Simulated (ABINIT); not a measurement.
# Beyond one shot: GaP (F-43m)

Wanted: G0W0 and self-consistent gaps of GaP (F-43m), with the cost of the cycles.

Method: PBE and many-body steps on it, plane waves, in ABINIT 10.8.3.

**Experimental background.**

- Gap 2.25 ± 0.04 eV: optical gap from Tauc plot (fundamental, indirect); spectroscopic ellipsometry, Tauc-Lorentz fit and Tauc plot; 300 K; film (GaP layer on Si reference sample) on Si (“Assessment of GaPSb/Si tandem material association properties for photoelectrochemical cells”, 2020, arxiv:2002.02774).

Report form: the programs' logs are mostly left out.

**1. Set-up**

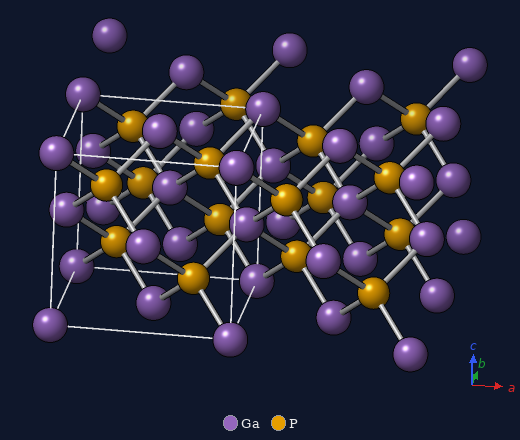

Start, viewed slightly off an axis; gallium purple, phosphorus orange. 2×2×1 cells are drawn. This picture shows the conventional cell, with its axes. Bonds to atoms that aren't drawn are left out. Some periodic images of atoms are drawn too.

Coordinates:

```cif
data_structure
_symmetry_space_group_name_H-M 'P 1'
_symmetry_Int_Tables_number 1
_cell_length_a 3.8541
_cell_length_b 3.8541
_cell_length_c 3.8541
_cell_angle_alpha 60.000
_cell_angle_beta 60.000
_cell_angle_gamma 60.000
_cell_volume 40.48
loop_
_atom_site_label
_atom_site_type_symbol
_atom_site_fract_x
_atom_site_fract_y
_atom_site_fract_z
_atom_site_occupancy
Ga1 Ga 0.00000 0.00000 0.00000 1
P2 P 0.25000 0.25000 0.25000 1
```

The cell and positions come from the Crystallography Open Database and are kept as given unless a step says otherwise.

**2. Empty states on the mesh, 4×4×4 mesh, 84 bands**

This step: ABINIT 10.8.3; DFT, PBE, plane waves, norm-conserving pseudopotentials.

The sums over transitions need many empty states on a uniform mesh; this step solves for them.

run.abi reads:

```
acell 3*1.0 Angstrom
rprim 
  0.000000000000 2.725250000000 2.725250000000
  2.725250000000 0.000000000000 2.725250000000
  2.725250000000 2.725250000000 0.000000000000
ntypat 2
znucl 31 15
natom 2
typat 1 2
xred 
  0.000000000000 0.000000000000 0.000000000000
  0.250000000000 0.250000000000 0.250000000000
pp_dirpath "pseudos"
pseudos "Ga.upf, P.upf"
ecut 45
ngkpt 4 4 4
nshiftk 1
shiftk 0 0 0
kptopt 1
chksymbreak 0
iscf -2
irdden 1
istwfk *1
nband 84
nbdbuf 6
tolwfr 1e-09
nstep 60
prtvol 0
indata_prefix "in"
outdata_prefix "out"
tmpdata_prefix "tmp"
```

Started as:

```console
> OMP_NUM_THREADS=1 mpirun -n 4 abinit run.abi > log
```

The job ended after 18 s (4 MPI ranks of Intel Xeon Platinum 8559C (Emerald Rapids), shared host; peak memory 0.34 GiB; 71 s of CPU time).

This step gave:

| Item | Value |
| --- | --- |
| gap | 1.653 eV |
| k of the valence top | 0, 0, 0 |
| k of the conduction bottom | 0.5, 0.5, 0 |
| least direct gap | 1.809 eV |
| k points computed | 8 |
| lowest point of the top converged band, above the valence top | 68.0696 eV |

On this mesh the gap is 1.653 eV.

The density comes from a self-consistent run that is not shown.

**3. Screening, 4×4×4 mesh, 78 bands, screening to 136.1 eV**

The RPA dielectric matrix is built and inverted for each q.

This step: RPA screening on PBE, plane waves, norm-conserving pseudopotentials.

run.abi, as its differences from that of step 2:

```diff
@@ -20,10 +20,11 @@
 chksymbreak 0
-iscf -2
-irdden 1
 istwfk *1
-nband 84
-nbdbuf 6
-tolwfr 1e-09
-nstep 60
-prtvol 0
+occopt 1
+irdwfk 1
+optdriver 3
+nband 78
+ecuteps 5
+inclvkb 2
+awtr 1
+symchi 1
 indata_prefix "in"
```

Wall time 17 s (4 MPI ranks); peak memory 0.81 GiB; 67 s of CPU time.

Numbers from this step:

| Item | Value |
| --- | --- |
| ε∞ with local fields, on this mesh, along the program's q direction | 18.11 |
| the same without local fields | 19.71 |
| plasma frequency | 29.76 eV |
| plane waves in the screening matrix | 137 |

Local fields lower ε∞ by 8 %. On a Γ-centred mesh this coarse the value itself is usually too large, while a short band sum pulls it down.

**4. G0W0**

The self-energy is evaluated for the states that the input lists, and the levels follow from it, in one-shot runs by the linearised quasiparticle equation.

This step: G0W0 on PBE, plane waves, norm-conserving pseudopotentials.

run.abi, as its differences from that of step 3:

```diff
@@ -23,8 +23,17 @@
 irdwfk 1
-optdriver 3
+optdriver 4
 nband 78
+gwcalctyp 0
+ecutsigx 45
+symsigma 1
+nkptgw 2
+kptgw 
+  0.0000000000 0.0000000000 0.0000000000
+  0.5000000000 0.5000000000 0.0000000000
+bdgw 
+  11 17
+  12 15
 ecuteps 5
-inclvkb 2
-awtr 1
-symchi 1
+irdscr 1
+ppmodel 1
 indata_prefix "in"
```

The job ended after 5.2 s (4 MPI ranks; peak memory 0.71 GiB).

This step gave:

```yaml
g0w0_gap_on_the_points_computed: 2.174 eV
starting_gap_on_the_mesh: 1.653 eV
k_of_the_valence_top: 0, 0, 0
k_of_the_conduction_bottom: 0.5, 0.5, 0
z_at_the_valence_top: 0.784
z_at_the_conduction_bottom: 0.808
least_direct_g0w0_gap_on_the_computed_points: 2.680 eV
```

The gap on the mesh goes from 1.65 eV to 2.17 eV, a correction of +0.52 eV.

**5. QSGW, cycle 1**

This step: QSGW on PBE, plane waves, norm-conserving pseudopotentials.

run.abi, as its differences from that of step 4:

```diff
@@ -25,12 +25,24 @@
 nband 78
-gwcalctyp 0
+gwcalctyp 28
 ecutsigx 45
-symsigma 1
-nkptgw 2
+symsigma 0
+nkptgw 8
 kptgw 
   0.0000000000 0.0000000000 0.0000000000
+  0.2500000000 0.0000000000 0.0000000000
+  0.5000000000 0.0000000000 0.0000000000
+  0.2500000000 0.2500000000 0.0000000000
+  0.5000000000 0.2500000000 0.0000000000
+  -0.2500000000 0.2500000000 0.0000000000
   0.5000000000 0.5000000000 0.0000000000
+  -0.2500000000 0.5000000000 0.2500000000
 bdgw 
-  11 17
-  12 15
+  11 23
+  11 23
+  11 23
+  11 23
+  11 23
+  11 23
+  11 23
+  11 23
 ecuteps 5
@@ -38,2 +50,3 @@
 ppmodel 1
+rhoqpmix 0.3
 indata_prefix "in"
```

Elapsed: 93 s, on 4 MPI ranks; peak memory 1.3 GiB; 6.2 min of CPU time.

Numbers from this step:

```yaml
quasiparticle_gap_on_the_mesh: 2.307 eV
gap_of_the_density_functional_on_the_mesh: 1.653 eV
k_of_the_valence_top: 0, 0, 0
k_of_the_conduction_bottom: 0.5, 0.5, 0
z_at_the_valence_top: 1
z_at_the_conduction_bottom: 1
least_direct_quasiparticle_gap_on_the_computed_points: 2.887 eV
```

Against G0W0 in ABINIT (4×4×4 mesh, 78 bands, screening to 136.1 eV, Godby-Needs plasmon pole), the gap moves by +0.133 eV.

**6. Screening, 4×4×4 mesh, 78 bands, screening to 136.1 eV**

This step: RPA screening on PBE, plane waves, norm-conserving pseudopotentials.

run.abi reads:

```
acell 3*1.0 Angstrom
rprim 
  0.000000000000 2.725250000000 2.725250000000
  2.725250000000 0.000000000000 2.725250000000
  2.725250000000 2.725250000000 0.000000000000
ntypat 2
znucl 31 15
natom 2
typat 1 2
xred 
  0.000000000000 0.000000000000 0.000000000000
  0.250000000000 0.250000000000 0.250000000000
pp_dirpath "pseudos"
pseudos "Ga.upf, P.upf"
ecut 45
ngkpt 4 4 4
nshiftk 1
shiftk 0 0 0
kptopt 1
chksymbreak 0
istwfk *1
occopt 1
irdwfk 1
optdriver 3
nband 78
ecuteps 5
inclvkb 2
awtr 1
symchi 1
gwcalctyp 28
mbpt_sciss 0.989 eV
nqptdm 1
qptdm 
  0 0 0
indata_prefix "in"
outdata_prefix "out"
tmpdata_prefix "tmp"
```

Wall time 4.6 s (4 MPI ranks); peak memory 0.55 GiB; 18 s of CPU time.

This step gave:

- ε∞ with local fields, on this mesh, along the program's q direction: 14.24
- the same without local fields: 15.36
- plasma frequency: 29.76 eV
- plane waves in the screening matrix: 137

This screening uses the functional's bands under a rigid shift, the mean opening of the cycle before.

**7. Screening, 4×4×4 mesh, 78 bands, screening to 136.1 eV**

This step: RPA screening on PBE from quasiparticle energies and orbitals, plane waves, norm-conserving pseudopotentials.

run.abi, as its differences from that of step 6:

```diff
@@ -29,7 +29,13 @@
 symchi 1
+irdqps 1
 gwcalctyp 28
-mbpt_sciss 0.989 eV
-nqptdm 1
+nqptdm 7
 qptdm 
-  0 0 0
+  0.2500000000 0.0000000000 0.0000000000
+  0.5000000000 0.0000000000 0.0000000000
+  0.2500000000 0.2500000000 0.0000000000
+  0.5000000000 0.2500000000 0.0000000000
+  -0.2500000000 0.2500000000 0.0000000000
+  0.5000000000 0.5000000000 0.0000000000
+  -0.2500000000 0.5000000000 0.2500000000
 indata_prefix "in"
```

mrgscr.stdin reads:

```
2
merged
q0_SCR
out_SCR
1
```

Started as:

```console
> OMP_NUM_THREADS=1 mpirun -n 4 abinit run.abi > log; mrgscr < mrgscr.stdin
```

Wall time 15 s (4 MPI ranks); peak memory 0.76 GiB; 59 s of CPU time.

Numbers from this step:

| Item | Value |
| --- | --- |
| plasma frequency | 29.76 eV |
| plane waves in the screening matrix | 137 |

This screening reads the quasiparticle levels of the cycle before.

**8. QSGW, cycle 2**

The corrected levels of the last cycle go back in.

This step: QSGW on PBE, plane waves, norm-conserving pseudopotentials.

run.abi, as its differences from that of step 7:

```diff
@@ -23,12 +23,10 @@
 irdwfk 1
-optdriver 3
+optdriver 4
 nband 78
-ecuteps 5
-inclvkb 2
-awtr 1
-symchi 1
-irdqps 1
 gwcalctyp 28
-nqptdm 7
-qptdm 
+ecutsigx 45
+symsigma 0
+nkptgw 8
+kptgw 
+  0.0000000000 0.0000000000 0.0000000000
   0.2500000000 0.0000000000 0.0000000000
@@ -40,2 +38,16 @@
   -0.2500000000 0.5000000000 0.2500000000
+bdgw 
+  11 23
+  11 23
+  11 23
+  11 23
+  11 23
+  11 23
+  11 23
+  11 23
+ecuteps 5
+irdscr 1
+ppmodel 1
+irdqps 1
+rhoqpmix 0.3
 indata_prefix "in"
```

Started as:

```console
> OMP_NUM_THREADS=1 mpirun -n 4 abinit run.abi > log
```

It took 95 s on 4 MPI ranks; peak memory 1.3 GiB; 6.3 min of CPU time.

This step gave:

```
quasiparticle gap on the mesh                         : 2.362 eV
gap of the density functional on the mesh             : 1.653 eV
k of the valence top                                  : 0, 0, 0
k of the conduction bottom                            : 0.5, 0.5, 0
least direct quasiparticle gap on the computed points : 2.949 eV
```

Against the cycle before, the gap moves by +0.055 eV.

**9. Screening, 4×4×4 mesh, 78 bands, screening to 136.1 eV**

This step: RPA screening on PBE, plane waves, norm-conserving pseudopotentials.

run.abi reads:

```
acell 3*1.0 Angstrom
rprim 
  0.000000000000 2.725250000000 2.725250000000
  2.725250000000 0.000000000000 2.725250000000
  2.725250000000 2.725250000000 0.000000000000
ntypat 2
znucl 31 15
natom 2
typat 1 2
xred 
  0.000000000000 0.000000000000 0.000000000000
  0.250000000000 0.250000000000 0.250000000000
pp_dirpath "pseudos"
pseudos "Ga.upf, P.upf"
ecut 45
ngkpt 4 4 4
nshiftk 1
shiftk 0 0 0
kptopt 1
chksymbreak 0
istwfk *1
occopt 1
irdwfk 1
optdriver 3
nband 78
ecuteps 5
inclvkb 2
awtr 1
symchi 1
gwcalctyp 28
mbpt_sciss 1.050 eV
nqptdm 1
qptdm 
  0 0 0
indata_prefix "in"
outdata_prefix "out"
tmpdata_prefix "tmp"
```

Elapsed: 4.3 s, on 4 MPI ranks; peak memory 0.59 GiB; 16 s of CPU time.

Numbers from this step:

| Quantity | Value |
| --- | --- |
| ε∞ with local fields, on this mesh, along the program's q direction | 14.06 |
| the same without local fields | 15.16 |
| plasma frequency | 29.76 eV |
| plane waves in the screening matrix | 137 |

This screening uses the functional's bands under a rigid shift, the mean opening of the cycle before.

**10. Screening, 4×4×4 mesh, 78 bands, screening to 136.1 eV**

This step: RPA screening on PBE from quasiparticle energies and orbitals, plane waves, norm-conserving pseudopotentials.

run.abi, as its differences from that of step 9:

```diff
@@ -29,7 +29,13 @@
 symchi 1
+irdqps 1
 gwcalctyp 28
-mbpt_sciss 1.050 eV
-nqptdm 1
+nqptdm 7
 qptdm 
-  0 0 0
+  0.2500000000 0.0000000000 0.0000000000
+  0.5000000000 0.0000000000 0.0000000000
+  0.2500000000 0.2500000000 0.0000000000
+  0.5000000000 0.2500000000 0.0000000000
+  -0.2500000000 0.2500000000 0.0000000000
+  0.5000000000 0.5000000000 0.0000000000
+  -0.2500000000 0.5000000000 0.2500000000
 indata_prefix "in"
```

mrgscr.stdin is that of step 7.

Started as:

```console
> OMP_NUM_THREADS=1 mpirun -n 4 abinit run.abi > log; mrgscr < mrgscr.stdin
```

Run time: 15 s. Hardware: 4 MPI ranks; peak memory 0.76 GiB.

Numbers from this step:

```yaml
plasma_frequency: 29.76 eV
plane_waves_in_the_screening_matrix: 137
```

This screening reads the quasiparticle levels of the cycle before.

**11. QSGW, cycle 3**

This step: QSGW on PBE, plane waves, norm-conserving pseudopotentials.

run.abi, as its differences from that of step 10:

```diff
@@ -23,12 +23,10 @@
 irdwfk 1
-optdriver 3
+optdriver 4
 nband 78
-ecuteps 5
-inclvkb 2
-awtr 1
-symchi 1
-irdqps 1
 gwcalctyp 28
-nqptdm 7
-qptdm 
+ecutsigx 45
+symsigma 0
+nkptgw 8
+kptgw 
+  0.0000000000 0.0000000000 0.0000000000
   0.2500000000 0.0000000000 0.0000000000
@@ -40,2 +38,16 @@
   -0.2500000000 0.5000000000 0.2500000000
+bdgw 
+  11 23
+  11 23
+  11 23
+  11 23
+  11 23
+  11 23
+  11 23
+  11 23
+ecuteps 5
+irdscr 1
+ppmodel 1
+irdqps 1
+rhoqpmix 0.3
 indata_prefix "in"
```

Started as:

```console
> OMP_NUM_THREADS=1 mpirun -n 4 abinit run.abi > log
```

Wall time 88 s (4 MPI ranks); peak memory 1.3 GiB.

Numbers from this step:

* quasiparticle gap on the mesh: 2.371 eV
* gap of the density functional on the mesh: 1.653 eV
* k of the valence top: 0, 0, 0
* k of the conduction bottom: 0.5, 0.5, 0
* least direct quasiparticle gap on the computed points: 2.958 eV

Against the cycle before, the gap moves by +0.009 eV.

**12. Screening, 4×4×4 mesh, 78 bands, screening to 136.1 eV**

This step: RPA screening on PBE, plane waves, norm-conserving pseudopotentials.

run.abi reads:

```
acell 3*1.0 Angstrom
rprim 
  0.000000000000 2.725250000000 2.725250000000
  2.725250000000 0.000000000000 2.725250000000
  2.725250000000 2.725250000000 0.000000000000
ntypat 2
znucl 31 15
natom 2
typat 1 2
xred 
  0.000000000000 0.000000000000 0.000000000000
  0.250000000000 0.250000000000 0.250000000000
pp_dirpath "pseudos"
pseudos "Ga.upf, P.upf"
ecut 45
ngkpt 4 4 4
nshiftk 1
shiftk 0 0 0
kptopt 1
chksymbreak 0
istwfk *1
occopt 1
irdwfk 1
optdriver 3
nband 78
ecuteps 5
inclvkb 2
awtr 1
symchi 1
gwcalctyp 28
mbpt_sciss 1.067 eV
nqptdm 1
qptdm 
  0 0 0
indata_prefix "in"
outdata_prefix "out"
tmpdata_prefix "tmp"
```

It took 5.1 s on 4 MPI ranks; peak memory 0.55 GiB; 20 s of CPU time.

Numbers from this step:

```
ε∞ with local fields, on this mesh, along the program's q direction : 14.01
the same without local fields                                       : 15.11
plasma frequency                                                    : 29.76 eV
plane waves in the screening matrix                                 : 137
```

This screening uses the functional's bands under a rigid shift, the mean opening of the cycle before.

**13. Screening, 4×4×4 mesh, 78 bands, screening to 136.1 eV**

This step: RPA screening on PBE from quasiparticle energies and orbitals, plane waves, norm-conserving pseudopotentials.

run.abi, as its differences from that of step 12:

```diff
@@ -29,7 +29,13 @@
 symchi 1
+irdqps 1
 gwcalctyp 28
-mbpt_sciss 1.067 eV
-nqptdm 1
+nqptdm 7
 qptdm 
-  0 0 0
+  0.2500000000 0.0000000000 0.0000000000
+  0.5000000000 0.0000000000 0.0000000000
+  0.2500000000 0.2500000000 0.0000000000
+  0.5000000000 0.2500000000 0.0000000000
+  -0.2500000000 0.2500000000 0.0000000000
+  0.5000000000 0.5000000000 0.0000000000
+  -0.2500000000 0.5000000000 0.2500000000
 indata_prefix "in"
```

mrgscr.stdin is that of step 10.

Started as:

```console
> OMP_NUM_THREADS=1 mpirun -n 4 abinit run.abi > log; mrgscr < mrgscr.stdin
```

Run time: 15 s. Hardware: 4 MPI ranks; peak memory 0.76 GiB.

This step gave:

```yaml
plasma_frequency: 29.76 eV
plane_waves_in_the_screening_matrix: 137
```

This screening reads the quasiparticle levels of the cycle before.

(Continued in part 2 of 2.)

[Paths, hosts, dates, memory and timing lines, banners, echoed tables and standing remarks are left out of the program output.]

[Logs are printed without paths, hosts, clocks, repeated set-up lines and the standing remarks that a program may print on its own settings, such as how far it seeks lower states.]

[Runs of the session that timed out or met a known fault of the program may be left out.]

[Hosts, paths, dates, database ids (printed as entryN), source tags and the programs' standing remarks are cut or masked in the printed files.]

[G0W0 gaps are taken among the corrected bands and points alone; a level outside them can change the order at an edge.]

[Where the unnamed code stands beside ABINIT at settings called matched, ABINIT's density can come from a denser mesh and the files from another edition; pairs whose starting gaps differed by over 0.03 eV were left out, so agreement reads better than it is.]
